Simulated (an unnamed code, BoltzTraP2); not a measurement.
# Carriers in NaCrO2

How do electrons and holes move in NaCrO2? Find the band edges, their curvature and the transport coefficients against doping.

Method: DFT LDA+U, scalar-relativistic, plane waves, PAW, in the unnamed code.

## (1) The starting structure

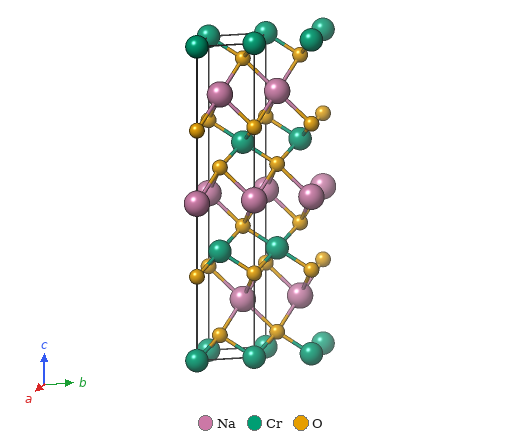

The starting structure, seen slightly off an axis (sodium pink, chromium teal, oxygen orange). 1×2×1 cells are drawn. This picture shows the conventional cell, with its axes. Bonds to atoms that aren't drawn are left out. Some periodic images of atoms are drawn too.

## (2) A first look on a coarse mesh

A cheap first run: it tells metal from semiconductor and sets the mesh and the occupations of what follows.

input.yaml

```yaml
crystal:
  lattice:
    - [1.495402, 0.863371, 5.25411]
    - [-1.495402, 0.863371, 5.25411]
    - [0.0, -1.726742, 5.25411]
  atoms:
    - { symbol: Na, position: [0.5, 0.5, 0.5] }
    - { symbol: Cr, position: [1.0, 0.0, 0.0], spin: 3.0 }
    - { symbol: O, position: [0.267196, 0.267196, 0.267196] }
    - { symbol: O, position: [0.732804, 0.732804, 0.732804] }
kpoints:
  mp_grid: { grid: [9, 9, 9] }
hamiltonian:
  xc: lda
  hubbard: { sites: [{ species: Cr, l: d, u_eff: 3.7 }] }
scf:
  occupations: { method: gaussian, width: 0.1 }
  lower_state_search: "off"
output:
  forces: true
  stress: true
  eigenvalues: true
  populations: true
magnetization:
  spin_polarized: true
```

On the command line:

```
> dft run input.yaml --threads 2 --pin off --max-ram 5120MiB --backend cpu --events-out ev --progress --plain --runs-dir out
```

Numbers of over 12 decimals in the logs are rounded to 6 here.

Output:

```text
basis.fft_grid_basis auto: the FFT boxes are laid along the combinations [[1, 0, -1], [0, 1, -1], [0, 0, 1]] of the cell's own vectors, 2.991, 2.991 and 5.531 Å long. The dense box has 20×20×40 points. Along the cell's own vectors, as sized, it would have 40×40×40, 4.00 times as many. Of the 12 symmetry operations that the crystal satisfies within crystal.symmetry.tolerance (time reversal apart; of a slab, those that [...]
Na: projections on atomic orbitals take those of the free atom [He] 2s2 2p6 3s1, of charge +0.00 (hamiltonian.pseudopotentials.projection_atoms); the dataset's partial waves leave at most 1.8e-8 of an orbital's norm unspanned inside its sphere
Cr: projections on atomic orbitals take those of the free atom [Ne] 3s2 3p6 3d5 4s1, of charge +0.00 (hamiltonian.pseudopotentials.projection_atoms); the dataset's partial waves leave at most 7.0e-7 of an orbital's norm unspanned inside its sphere
O: projections on atomic orbitals take those of the free atom [He] 2s2 2p4, of charge +0.00 (hamiltonian.pseudopotentials.projection_atoms); the dataset's partial waves leave at most 1.9e-8 of an orbital's norm unspanned inside its sphere
Engine: dft, x86_64-unknown-linux-gnu
Pseudopotentials: kind: paw
Pseudopotential: Na, paw, valence charge 9, recommended cutoff 420 eV (normal), Na.paw
Pseudopotential: Cr, paw, valence charge 14, recommended cutoff 420 eV (normal), Cr.paw
Pseudopotential: O, paw, valence charge 6, recommended cutoff 420 eV (normal), O.paw
Functional definition: SPW92
  exchange = slater_x
  correlation = pw_c
Crystal: 4 atoms, lattice volume = 40.701 Å³
Basis set: ecut = 420 eV, 791 PW (Γ), FFT grids on a1−a3, a2−a3, a3
Bands: 23, of which v1, the nominal top of the filled ones, is band 18 counted from 1 (17 counted from 0)
Symmetry: 12 space group operations
Space group: R-3m (ITA 166), of the structure as read, at distance tolerance 3.4e-5 Å
Magnetic group: BNS 166.97 (UNI 1327), of the structure as read, at distance tolerance 3.4e-5 Å
k-points: 85 of 729
Non-local potential: Na, projectors of the file, l = 0: 3, l = 1: 2, l = 2: 1
Non-local potential: Cr, projectors of the file, l = 0: 3, l = 1: 2, l = 2: 3, l = 3: 1
Non-local potential: O, projectors of the file, l = 0: 2, l = 1: 2, l = 2: 1
PAW form: soft (Blöchl's): semilocal exchange-correlation on the pseudo side does not see the compensation charge
PAW frozen core: Na, regenerated for the run's functional, and the local potential with it (the file was generated under x = pbe(κ = 0.804, μ = 0.219515), c = pbe(β = 0.066725))
PAW frozen core: Cr, regenerated for the run's functional, and the local potential with it (the file was generated under x = pbe(κ = 0.804, μ = 0.219515), c = pbe(β = 0.066725))
PAW frozen core: O, regenerated for the run's functional, and the local potential with it (the file was generated under x = pbe(κ = 0.804, μ = 0.219515), c = pbe(β = 0.066725))
PAW one-centre angular grid: Na, 110 points (default); XC on 64 Gauss nodes
PAW one-centre angular grid: Cr, 590 points (default); XC on 64 Gauss nodes
PAW one-centre angular grid: O, 110 points (default); XC on 64 Gauss nodes
Initial density: superposition of atomic densities (chi_scale 0.1, normalization cell, long waves kept (reshape's long-wave potential 0.10 eV rms))
Starting moments: Σ|m| = 3 μB on 1 of 4 sites
Initial wavefunctions: pseudopotential atomic-orbital guess
Functional: x = slater, c = lda
SCF iter   1: F=—  HF=-5900.100405 eV  |F-HF|=—  |Δ(HF+E_count)|=         —  Δρ=5.31e-2 (↑5.31e-2 ↓5.31e-2)  dr2=2.19e0  dr2_m=5.10e-1  M=3.000 μB ∫|m|=3.343 μB  β_m=0.30  ethr=3.10e-3  ⟨swp⟩=4.6  Hψ=14117  notcnv=0
preconditioner: auto → none  [insulator: Δε(μ)=0.942 eV  Ē_g=16.461 eV  σ=0.100 eV  W_gap=1.00  n_scr=16 (ndim 8)  ℏωp=29.1 eV  f_vac=0.000  D(μ)=0.00/eV (n_scr^D=0)  ε∞_Penn≈4.1]
SCF iter   2: F=—  HF=-5900.058706 eV  |F-HF|=—  |Δ(HF+E_count)|=   4.17e-2  Δρ=4.36e-2 (↑4.36e-2 ↓2.92e-2)  dr2=3.39e-1  dr2_m=3.49e-1  M=3.000 μB ∫|m|=3.378 μB  β_m=0.30  ethr=3.10e-3  ⟨swp⟩=2.6  Hψ=8475  notcnv=0  defer=110
Mixer restart at iter 2: flushing history
spin-set hold released at iteration 2 (the charge has settled, or the pull on large starting moments outlasts its swing): the magnetisation degrees of freedom join the quasi-Newton model from the next iteration; the mixer history was flushed
SCF iter   3: F=—  HF=-5900.287188 eV  |F-HF|=—  |Δ(HF+E_count)|=   2.28e-1  Δρ=2.51e-2 (↑2.51e-2 ↓2.24e-2)  dr2=1.63e-1  dr2_m=1.47e-1  M=3.000 μB ∫|m|=3.330 μB  β_m=0.59  ethr=9.69e-4  ⟨swp⟩=2.0  Hψ=6217  notcnv=0  defer=110
SCF iter   4: F=—  HF=-5900.870716 eV  |F-HF|=—  |Δ(HF+E_count)|=   5.84e-1  Δρ=3.81e-2 (↑3.81e-2 ↓2.54e-2)  dr2=1.55e0  dr2_m=3.12e-2  M=3.000 μB ∫|m|=3.321 μB  β_m=0.43  ethr=4.65e-4  ⟨swp⟩=2.9  Hψ=7647  notcnv=0  defer=110  recentre
SCF iter   5: F=—  HF=-5900.611085 eV  |F-HF|=—  |Δ(HF+E_count)|=   2.60e-1  Δρ=6.03e-3 (↑6.03e-3 ↓2.09e-3)  dr2=2.06e-2  dr2_m=2.89e-3  M=3.000 μB ∫|m|=3.238 μB  β_m=0.45  ethr=4.65e-4  ⟨swp⟩=2.0  Hψ=8986  notcnv=0  defer=117
SCF iter   6: F=—  HF=-5900.611363 eV  |F-HF|=—  |Δ(HF+E_count)|=   2.78e-4  Δρ=2.58e-3 (↑2.58e-3 ↓1.18e-3)  dr2=8.47e-4  dr2_m=1.29e-3  M=3.000 μB ∫|m|=3.224 μB  β_m=0.58  ethr=5.89e-5  ⟨swp⟩=2.5  Hψ=6194  notcnv=0  defer=117
SCF iter   7: F=—  HF=-5900.612599 eV  |F-HF|=—  |Δ(HF+E_count)|=   1.24e-3  Δρ=1.16e-3 (↑1.16e-3 ↓9.82e-4)  dr2=1.10e-4  dr2_m=4.06e-4  M=3.000 μB ∫|m|=3.206 μB  β_m=0.72  ethr=2.42e-6  ⟨swp⟩=2.0  Hψ=5036  notcnv=0  defer=117
SCF iter   8: F=—  HF=-5900.612900 eV  |F-HF|=—  |Δ(HF+E_count)|=   3.01e-4  Δρ=1.36e-4 (↑1.36e-4 ↓9.81e-5)  dr2=4.78e-6  dr2_m=3.00e-6  M=3.000 μB ∫|m|=3.190 μB  β_m=0.80  ethr=3.13e-7  ⟨swp⟩=2.0  Hψ=6768  notcnv=0  defer=117
SCF iter   9: F=—  HF=-5900.612889 eV  |F-HF|=—  |Δ(HF+E_count)|=   1.04e-5  Δρ=4.52e-5 (↑3.89e-5 ↓4.52e-5)  dr2=1.43e-6  dr2_m=3.67e-7  M=3.000 μB ∫|m|=3.189 μB  β_m=0.73  ethr=1.36e-8  ⟨swp⟩=2.0  Hψ=6861  notcnv=0  defer=117
iter 10 did not close the SCF: its close was put off for a magnetic moment that had not settled (scf_convergence_deferred on its scf_iter line)
SCF iter  10: F=-5900.612889 eV  HF=-5900.612889 eV  |F-HF|=1.75e-8  |Δ(HF+E_count)|=   5.27e-7  Δρ=9.79e-6 (↑9.79e-6 ↓8.13e-6)  dr2=4.01e-8  dr2_m=2.46e-8  M=3.000 μB ∫|m|=3.189 μB  β_m=0.79  ethr=2.86e-10  ⟨swp⟩=5.3  Hψ=16940  notcnv=0
SCF iter  11: F=-5900.612889 eV  HF=-5900.612889 eV  |F-HF|=7.29e-10  |Δ(HF+E_count)|=   5.99e-9  Δρ=2.44e-6 (↑2.44e-6 ↓2.29e-6)  dr2=8.38e-10  dr2_m=1.88e-9  M=3.000 μB ∫|m|=3.189 μB  ethr=1.15e-10  ⟨swp⟩=2.0  Hψ=10747  notcnv=0
SCF 1 converged in 11 iterations: F = -5900.612889 eV  dr2 = 8.38e-10
  greatest PAW one-centre occupation: 1.000 electrons in one spin orbital (limit 2), on the Cr atom at site 1 (counted from 0), in its partial waves of l = 0
SCF converged after 11 iterations
Magnetization: 3.0000 μB (19.0000 up, 16.0000 down)
Absolute magnetization: 3.1902 μB (∫|ρ↑−ρ↓|, with the PAW one-centre terms)
Spin contamination: 0.0383 ħ² per cell (⟨S²⟩ above its minimum at these occupations)
Per-site moments (μB) at R_I (Å): [(-0.000136179, 0.966740), (2.507487, 0.832024), (-0.029977, 0.832024), (-0.029977, 0.832024)]
Free energy (F): -5900.612889 eV
Harris-Foulkes:  -5900.612889 eV  (|F-HF|=7.29e-10)
Internal energy: -5900.612889 eV  (E = F + TS)
E sigma→0 (E₀):  -5900.612889 eV
Fermi energy:    10.505538 eV
--- Per-component energies (eV) ---
  E_band       = -413.137245
  E_kinetic    = 810.680687
  E_local      = -3310.983542  (includes V_loc(G=0)·N_el)
  E_nonlocal   = 301.466694
  E_hartree    = 1277.948439
  E_xc         = -321.677791
  E_vxc        = -413.854671  (∫ρ·V_xc dr)
  E_hubbard    = 1.976358  (on-site DFT+U / exact-exchange correction)
  E_vhub       = -4.169049  (the Hubbard potential's part of the band-sum identity)
  E_paw        = -1679.737657  (= ΣΔE_a)
  E_vpaw       = -352.179882  (= ΣTr[D̂ρ^β])
  E_aug_tail   = 0.005253  (compensation charges beyond the density's cutoff)
  E_ewald      = -2980.991188
  E_core_change = 0.699858  (= ΣΔE_core)
  E_smearing   = -0.000000  (= −TS)
  E_closure    = 0.000000  (closes the sum)
  Σ components = -5900.612889   (vs F -5900.612889, Δ=0.00e0)
--- Forces (eV/Å), atoms counted from 1 ---
  atom   1  Na     0.00000000     0.00000000    -0.00000000
  atom   2  Cr     0.00000000    -0.00000000    -0.00000000
  atom   3  O     -0.00000000     0.00000000     0.29425029
  atom   4  O      0.00000000    -0.00000000    -0.29425029
  max |Σ_I F_I| component: 1.11e-16 eV/Å
--- Stress (GPa, compression-positive) ---
       -5.519925       0.000000      -0.000000
        0.000000      -5.519925       0.000000
       -0.000000       0.000000      -5.712076
  P = ⅓ Tr σ = -5.5840 GPa (-55.840 kbar)
--- Band table (eV; the first three rows and the last of 170) ---
  k-point 0 ↑: bands = [... 14 lower, 7.3473, 7.6944, 7.9708, 7.9708, 8.7956, 12.8428, 12.8428, 13.3896, ... 1 higher]
  k-point 1 ↑: bands = [... 14 lower, 6.9030, 7.7888, 8.0003, 8.3062, 8.8840, 12.5162, 12.8018, 13.9716, ... 1 higher]
  k-point 2 ↑: bands = [... 14 lower, 6.3431, 7.6797, 8.1200, 8.5441, 8.9452, 12.0640, 12.7488, 15.2584, ... 1 higher]
  k-point 84 ↓: bands = [... 14 lower, 7.4059, 7.7459, 13.0240, 13.2573, 13.6626, 14.1830, 14.7396, 16.0045, ... 1 higher]
Occupation matrices written to <dir>
--- Löwdin populations: 4 sites ---
  site symbol       q [e]    m [muB]
     0     Na      8.2773     0.0166
     1     Cr     12.7936     3.0033
     2      O      6.8820    -0.0267
     3      O      6.8820    -0.0267
  spilling = 0.004717 (of n_electrons = 35.000000)
```

Run time: 11 s. Hardware: 2 threads of AMD EPYC 9B45 (Zen 5), shared host; peak memory 0.51 GiB.

This step gave:

```yaml
free_energy: -5900.6129 eV
magnetization: 3.000 μB
absolute_magnetization: 3.190 μB
site_moments: -1.36e-4, 2.507, -0.02998, -0.02998 μB
pressure: -5.584 GPa
energy_per_atom: -1475.1532 eV
volume_per_atom: 10.18 Å³
gap_by_spin: 2.683, 4.451 eV
vbm_k: 0.4444, 0.4444, -0.4444
cbm_k: 0.2222, 0.2222, 0.4444
gap_on_the_ground_state_mesh: 2.683 eV
direct_gap_on_the_ground_state_mesh: 2.706 eV
```

Site moment by atom:

| atom | site moment (μB) |
| --- | --- |
| Na1 | 0.00 |
| Cr2 | 2.51 |
| O3 | -0.03 |
| O4 | -0.03 |

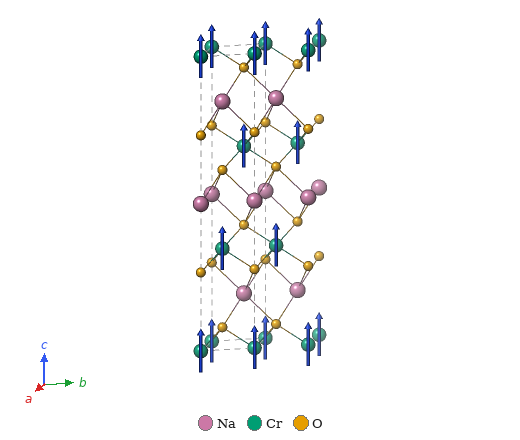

Site moment as arrows, the longest 2.51 μB. Up and down stand for the sign. Arrows give size and sign along the axis of quantisation, drawn up and down the page. Bonds to atoms that aren't drawn are left out. 1×2×1 conventional cells are drawn. Some periodic images of atoms are drawn too.

Force by atom:

| atom | x (eV/Å) | y (eV/Å) | z (eV/Å) | size |
| --- | --- | --- | --- | --- |
| Na1 | 0.000 | 0.000 | 0.000 | 0.000 |
| Cr2 | 0.000 | 0.000 | 0.000 | 0.000 |
| O3 | 0.000 | 0.000 | 0.294 | 0.294 |
| O4 | 0.000 | 0.000 | -0.294 | 0.294 |

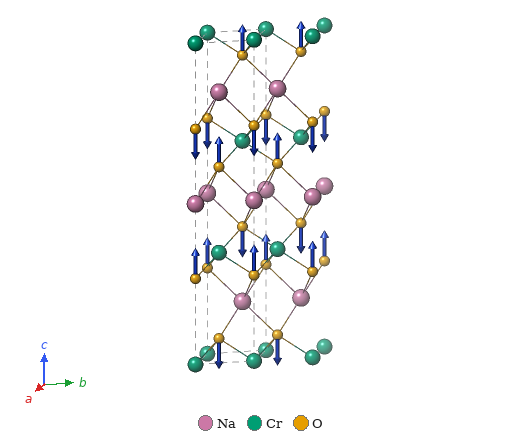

Force as arrows, the longest 0.294 eV/Å. Bonds to atoms that aren't drawn are left out. 1×2×1 conventional cells are drawn. Some periodic images of atoms are drawn too.

The cell starts stretched (-5.6 GPa), and the mesh shows a gap of 2.68 eV.

(Part 1 of 4 ends here.)

[Launcher and loader lines and one remark on files are left out of these logs.]

[Logs are printed without paths, hosts, clocks, repeated set-up lines and the standing remarks that a program may print on its own settings, such as how far it seeks lower states.]

[Hosts, paths, dates, database ids (printed as entryN), source tags and the programs' standing remarks are cut or masked in the printed files.]
